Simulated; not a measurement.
# C: one atom moved over a plane

The task, for C: map the energy of atom 1 (C) over a plane.

Method: DFT PBE, scalar-relativistic, plane waves, PAW.

### 1 The starting structure

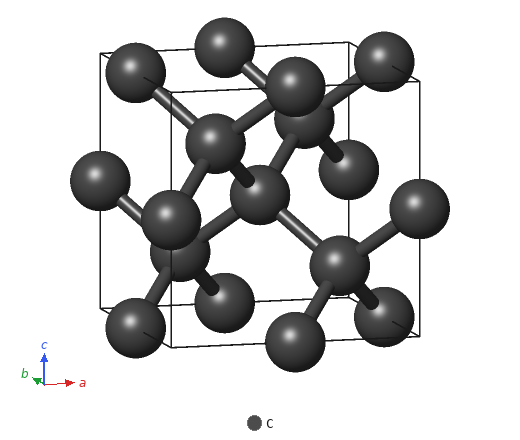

The starting structure, seen slightly off an axis (carbon dark grey). The cell drawn here is the conventional one.

As a file:

```
CELL_PARAMETERS angstrom
0.00000 1.78340 1.78340
1.78340 0.00000 1.78340
1.78340 1.78340 0.00000
ATOMIC_POSITIONS crystal
C 0.50000 0.50000 0.50000
C 0.75000 0.75000 0.75000
```

The cell is taken as given, not relaxed at this level.

### 2 Zero of energy

The reference gives a free energy of -501.6156 eV, pressure 1.76 GPa, largest force 0.000 eV/Å and gap on the mesh 4.16 eV. It was computed beforehand with the settings of the runs below.

### 3 Setting up one atom moved over a plane

Atom 1 (C) is moved by p along (0.000, 1.000, 0.000) and q along (0.000, 0.000, 1.000) (Å), all else fixed; its images in the other cells move with it. Points alike by symmetry are run once.

### 4 Point p = -0.450, q = -0.450

Input file input.yaml:

```yaml
crystal:
  lattice:
    - [0.0, 1.7834, 1.7834]
    - [1.7834, 0.0, 1.7834]
    - [1.7834, 1.7834, 0.0]
  atoms:
    - { symbol: C, position: [0.2476729842, 0.5, 0.5] }
    - { symbol: C, position: [0.75, 0.75, 0.75] }
basis:
  ecutwfc: 420
kpoints:
  mp_grid: { grid: [12, 12, 12] }
hamiltonian:
  xc: pbe
scf:
  occupations: { method: gaussian, width: 0.05 }
output:
  forces: true
  stress: true
  eigenvalues: true
```

On the command line:

```bash
dft run input.yaml --threads 1 --pin off --max-ram 2560MiB --backend cpu --events-out ev --progress --plain --runs-dir out
```

The log of the run:

```text
Warning: RAYON_NUM_THREADS=1 ignored (pool sized by the plan → 1); use --threads N
Engine: dft, x86_64-unknown-linux-gnu
Pseudopotentials: kind: paw
Pseudopotential: C, paw, valence charge 4, recommended cutoff 420 eV (normal), C.paw
Functional definition: PBE
  parameter kappa = 0.804
  parameter beta = 0.06672455060314922
  exchange = pbe_x(kappa = kappa, mu = beta*pi^2/3)
  correlation = pbe_c(beta = beta)
Crystal: 2 atoms, lattice volume = 11.344 Å³
Basis set: ecut = 420 eV, 229 PW (Γ), exchange–correlation on 36×36×36 points (8 copies of the dense FFT grid, shifted against one another)
Bands: 8, of which v1, the nominal top of the filled ones, is band 4 counted from 1 (3 counted from 0)
Symmetry: 4 space group operations
Space group: C2/m (ITA 12), of the structure as read, at distance tolerance 2.2e-5 Å
k-points: 476 of 1728
Non-local potential: C, projectors of the file, l = 0: 2, l = 1: 2, l = 2: 1
PAW form: soft (Blöchl's): semilocal exchange-correlation on the pseudo side does not see the compensation charge
PAW one-centre angular grid: C, 110 points (default); XC on 64 Gauss nodes
Initial density: superposition of atomic densities (neutral atoms: chi_scale 0, normalization atom), corrected by the library's trained network
Initial wavefunctions: pseudopotential atomic-orbital guess
Functional: x = pbe(κ = 0.804, μ = 0.2195149727645171), c = pbe(β = 0.06672455060314922)
SCF iter   1: F=—  HF=-495.591815 eV  |F-HF|=—  |Δ(HF+E_count)|=         —  Δρ=2.54e-2  dr2=4.60e-2  ethr=1.77e-3  ⟨swp⟩=4.6  Hψ=25136  notcnv=0
preconditioner: auto → none  [metal: Δε(μ)=0.002 eV  Ē_g=19.610 eV  σ=0.050 eV  W_gap=0.02  n_scr=0 (ndim 8)  ℏωp=31.2 eV  f_vac=0.000  D(μ)=0.15/eV (n_scr^D=0)]
SCF iter   2: F=—  HF=-495.581107 eV  |F-HF|=—  |Δ(HF+E_count)|=   1.07e-2  Δρ=1.01e-2  dr2=5.04e-3  ethr=5.75e-4  ⟨swp⟩=2.0  Hψ=9508  notcnv=0  defer=7
SCF iter   3: F=—  HF=-495.582013 eV  |F-HF|=—  |Δ(HF+E_count)|=   9.06e-4  Δρ=2.07e-3  dr2=1.32e-4  ethr=6.31e-5  ⟨swp⟩=3.0  Hψ=6852  notcnv=0  defer=7
SCF iter   4: F=—  HF=-495.582143 eV  |F-HF|=—  |Δ(HF+E_count)|=   1.30e-4  Δρ=8.53e-5  dr2=4.49e-7  ethr=1.66e-6  ⟨swp⟩=2.0  Hψ=5644  notcnv=0  defer=7
SCF iter   5: F=—  HF=-495.582144 eV  |F-HF|=—  |Δ(HF+E_count)|=   2.67e-7  Δρ=1.51e-5  dr2=8.60e-9  ethr=5.61e-9  ⟨swp⟩=2.0  Hψ=5668  notcnv=0  defer=7
SCF iter   6: F=-495.582144 eV  HF=-495.582144 eV  |F-HF|=3.33e-10  |Δ(HF+E_count)|=   1.49e-8  Δρ=1.94e-6  dr2=1.63e-10  ethr=1.08e-10  ⟨swp⟩=2.4  Hψ=14509  notcnv=0
SCF 1 converged in 6 iterations: F = -495.582144 eV  dr2 = 1.63e-10
SCF converged after 6 iterations
Free energy (F): -495.582144 eV
Harris-Foulkes:  -495.582144 eV  (|F-HF|=3.33e-10)
Internal energy: -495.581922 eV  (E = F + TS)
E sigma→0 (E₀):  -495.582033 eV
Entropy (-TS):   -0.000221 eV (-0.111 meV/atom)
Fermi energy:    13.794441 eV
--- Per-component energies (eV) ---
  E_band       = 30.270715
  E_kinetic    = 194.536762
  E_local      = -156.008413  (includes V_loc(G=0)·N_el)
  E_nonlocal   = 60.244090
  E_hartree    = 34.727200
  E_xc         = -98.758309
  E_vxc        = -122.517799  (∫ρ·V_xc dr)
  E_paw        = -200.211482  (= ΣΔE_a)
  E_vpaw       = -15.438276  (= ΣTr[D̂ρ^β])
  E_aug_tail   = 0.000017  (compensation charges beyond the density's cutoff)
  E_ewald      = -330.111787
  E_smearing   = -0.000221  (= −TS)
  E_closure    = -0.000000  (closes the sum)
  Σ components = -495.582144   (vs F -495.582144, Δ=0.00e0)
--- Forces (eV/Å), atoms counted from 1 ---
  atom   1  C    -23.79778042    12.77309911    12.77309911
  atom   2  C     23.79778042   -12.77309911   -12.77309911
  max |Σ_I F_I| component: 0.00e0 eV/Å
--- Stress (GPa, compression-positive) ---
      239.358857     -46.308280     -46.308280
      -46.308282     110.142704     106.703436
      -46.308282     106.703436     110.142704
  P = ⅓ Tr σ = 153.2148 GPa (1532.148 kbar)
--- Band table (eV; the first three rows and the last of 476) ---
  k-point 0: bands = ["-8.5776", "6.3034", "12.6285", "14.8445", "16.0317", "22.4690", "22.6493", "29.7236"]
  k-point 1: bands = ["-8.3974", "6.1037", "12.4998", "13.7971", "16.3936", "22.0593", "23.3513", "30.1611"]
  k-point 2: bands = ["-7.8619", "5.4896", "11.3421", "12.8043", "16.8200", "21.2218", "24.6482", "30.8890"]
  k-point 475: bands = ["-3.8811", "1.1497", "6.0808", "13.8527", "14.8842", "20.0097", "25.8868", "27.6072"]
```

It took 3.3 s on 1 thread of Intel Xeon Platinum 8488C (Sapphire Rapids), shared host; peak memory 0.34 GiB.

### 5 p = -0.450, q = 0.000

input.yaml, as its differences from that of step 4:

```diff
@@ -6,3 +6,3 @@
   atoms:
-    - { symbol: C, position: [0.2476729842, 0.5, 0.5] }
+    - { symbol: C, position: [0.3738364921, 0.6261635079, 0.3738364921] }
     - { symbol: C, position: [0.75, 0.75, 0.75] }
```

On the command line:

```bash
dft run input.yaml --threads 1 --pin off --max-ram 2560MiB --backend cpu --events-out ev --progress --plain --runs-dir out
```

The log of the run:

```text
Warning: RAYON_NUM_THREADS=1 ignored (pool sized by the plan → 1); use --threads N
[... 8 set-up lines as earlier in the session ...]
Crystal: 2 atoms, lattice volume = 11.344 Å³
Basis set: ecut = 420 eV, 229 PW (Γ), exchange–correlation on 36×36×36 points (8 copies of the dense FFT grid, shifted against one another)
Bands: 8, of which v1, the nominal top of the filled ones, is band 4 counted from 1 (3 counted from 0)
Symmetry: 8 space group operations
Space group: Imma (ITA 74), of the structure as read, at distance tolerance 2.2e-5 Å
k-points: 280 of 1728
[... 6 set-up lines as earlier in the session ...]
SCF iter   1: F=—  HF=-498.742588 eV  |F-HF|=—  |Δ(HF+E_count)|=         —  Δρ=1.06e-2  dr2=4.81e-3  ethr=1.77e-3  ⟨swp⟩=4.4  Hψ=14430  notcnv=0
preconditioner: auto → none  [insulator: Δε(μ)=0.087 eV  Ē_g=19.656 eV  σ=0.050 eV  W_gap=0.70  n_scr=0 (ndim 8)  ℏωp=31.2 eV  f_vac=0.000  D(μ)=0.09/eV (n_scr^D=0)  ε∞_Penn≈3.5]
SCF iter   2: F=—  HF=-498.743488 eV  |F-HF|=—  |Δ(HF+E_count)|=   9.00e-4  Δρ=5.28e-3  dr2=1.09e-3  ethr=6.01e-5  ⟨swp⟩=1.0  Hψ=4480  notcnv=0
SCF iter   3: F=—  HF=-498.743971 eV  |F-HF|=—  |Δ(HF+E_count)|=   4.83e-4  Δρ=4.09e-4  dr2=7.32e-6  ethr=1.37e-5  ⟨swp⟩=2.0  Hψ=3330  notcnv=0
SCF iter   4: F=—  HF=-498.743970 eV  |F-HF|=—  |Δ(HF+E_count)|=   1.74e-6  Δρ=6.21e-5  dr2=1.26e-7  ethr=9.15e-8  ⟨swp⟩=2.7  Hψ=3399  notcnv=0
iter 5 did not close the SCF: its close was put off for the readings that it lacked (scf_convergence_deferred on its scf_iter line)
SCF iter   5: F=-498.743970 eV  HF=-498.743970 eV  |F-HF|=2.03e-9  |Δ(HF+E_count)|=   1.31e-7  Δρ=8.58e-6  dr2=2.22e-9  ethr=1.58e-9  ⟨swp⟩=2.6  Hψ=3412  notcnv=0
SCF iter   6: F=-498.743970 eV  HF=-498.743970 eV  |F-HF|=2.04e-11  |Δ(HF+E_count)|=   2.32e-9  Δρ=7.89e-7  dr2=5.05e-11  ethr=2.77e-11  ⟨swp⟩=1.7  Hψ=7249  notcnv=0
SCF 1 converged in 6 iterations: F = -498.743970 eV  dr2 = 5.05e-11
SCF converged after 6 iterations
Free energy (F): -498.743970 eV
Harris-Foulkes:  -498.743970 eV  (|F-HF|=2.04e-11)
Internal energy: -498.743853 eV  (E = F + TS)
E sigma→0 (E₀):  -498.743911 eV
Entropy (-TS):   -0.000117 eV (-0.058 meV/atom)
Fermi energy:    15.124563 eV
--- Per-component energies (eV) ---
  E_band       = 32.575365
  E_kinetic    = 188.158138
  E_local      = -134.145866  (includes V_loc(G=0)·N_el)
  E_nonlocal   = 55.876294
  E_hartree    = 28.978493
  E_xc         = -97.797123
  E_vxc        = -121.384641  (∫ρ·V_xc dr)
  E_paw        = -198.929699  (= ΣΔE_a)
  E_vpaw       = -13.885499  (= ΣTr[D̂ρ^β])
  E_aug_tail   = 0.000016  (compensation charges beyond the density's cutoff)
  E_ewald      = -340.884107
  E_smearing   = -0.000117  (= −TS)
  E_closure    = 0.000000  (closes the sum)
  Σ components = -498.743970   (vs F -498.743970, Δ=0.00e0)
--- Forces (eV/Å), atoms counted from 1 ---
  atom   1  C      0.00000000     8.73050790     0.00000000
  atom   2  C      0.00000000    -8.73050790     0.00000000
  max |Σ_I F_I| component: 0.00e0 eV/Å
--- Stress (GPa, compression-positive) ---
       62.464761       0.000000      -0.992750
        0.000000      59.783186       0.000000
       -0.992750      -0.000000      62.464761
  P = ⅓ Tr σ = 61.5709 GPa (615.709 kbar)
--- Band table (eV; the first three rows and the last of 280) ---
  k-point 0: bands = ["-8.4373", "6.8639", "14.0743", "15.9349", "16.1382", "19.8985", "25.9754", "25.9818"]
  k-point 1: bands = ["-8.2530", "6.5151", "13.9756", "14.8344", "16.7041", "19.8516", "26.1318", "26.6883"]
  k-point 2: bands = ["-7.7025", "5.5109", "13.1543", "13.7509", "17.3144", "19.5977", "26.5911", "28.1991"]
  k-point 279: bands = ["-0.8912", "1.7799", "3.8247", "7.8711", "16.4535", "20.1076", "27.6398", "30.0450"]
```

Run time: 1.4 s. Hardware: 1 thread of Intel Xeon Platinum 8488C (Sapphire Rapids), shared host; peak memory 0.33 GiB.

### 6 At p = -0.450, q = -0.225

input.yaml, as its differences from that of step 5:

```diff
@@ -6,3 +6,3 @@
   atoms:
-    - { symbol: C, position: [0.3738364921, 0.6261635079, 0.3738364921] }
+    - { symbol: C, position: [0.3107547381, 0.563081754, 0.436918246] }
     - { symbol: C, position: [0.75, 0.75, 0.75] }
```

On the command line:

```bash
dft run input.yaml --threads 1 --pin off --max-ram 2560MiB --backend cpu --events-out ev --progress --plain --runs-dir out
```

The log of the run:

```text
[... 29 lines left out ...]
SCF 1 converged in 6 iterations: F = -497.902875 eV  dr2 = 5.57e-11
SCF converged after 6 iterations
Free energy (F): -497.902875 eV
Harris-Foulkes:  -497.902875 eV  (|F-HF|=9.83e-11)
Internal energy: -497.902456 eV  (E = F + TS)
E sigma→0 (E₀):  -497.902666 eV
Entropy (-TS):   -0.000419 eV (-0.210 meV/atom)
Fermi energy:    14.275362 eV
--- Per-component energies (eV) ---
  E_band       = 31.842527
  E_kinetic    = 190.007988
  E_local      = -140.447189  (includes V_loc(G=0)·N_el)
  E_nonlocal   = 57.095780
  E_hartree    = 30.608904
  E_xc         = -98.084752
  E_vxc        = -121.725515  (∫ρ·V_xc dr)
  E_paw        = -199.277733  (= ΣΔE_a)
  E_vpaw       = -14.306319  (= ΣTr[D̂ρ^β])
  E_aug_tail   = 0.000014  (compensation charges beyond the density's cutoff)
  E_ewald      = -337.805469
  E_smearing   = -0.000419  (= −TS)
  E_closure    = 0.000000  (closes the sum)
  Σ components = -497.902875   (vs F -497.902875, Δ=0.00e0)
--- Forces (eV/Å), atoms counted from 1 ---
  atom   1  C    -11.24240422     8.99765328     7.34134983
  atom   2  C     11.24240422    -8.99765328    -7.34134983
  max |Σ_I F_I| component: 0.00e0 eV/Å
--- Stress (GPa, compression-positive) ---
       97.471827      -4.792798     -14.549121
       -4.792792      79.552387      70.983040
      -14.549117      70.983046      85.800408
  P = ⅓ Tr σ = 87.6082 GPa (876.082 kbar)
--- Band table (eV; the first three rows and the last of 868) ---
  k-point 0: bands = ["-8.4938", "6.7831", "13.5640", "15.5982", "15.8783", "20.9370", "24.1397", "27.8004"]
  k-point 1: bands = ["-8.3105", "6.4924", "13.5057", "14.6853", "16.1064", "20.5496", "24.9706", "28.1715"]
  k-point 2: bands = ["-7.7643", "5.6313", "12.6187", "13.6957", "16.5067", "19.7588", "26.2203", "29.3765"]
  k-point 867: bands = ["-3.5803", "1.2011", "6.1171", "14.2611", "15.0750", "21.1419", "26.0449", "26.7532"]
```

Wall time 4.5 s (1 thread of Intel Xeon Platinum 8488C (Sapphire Rapids), shared host); peak memory 0.4 GiB.

(Continued in part 2 of 2.)
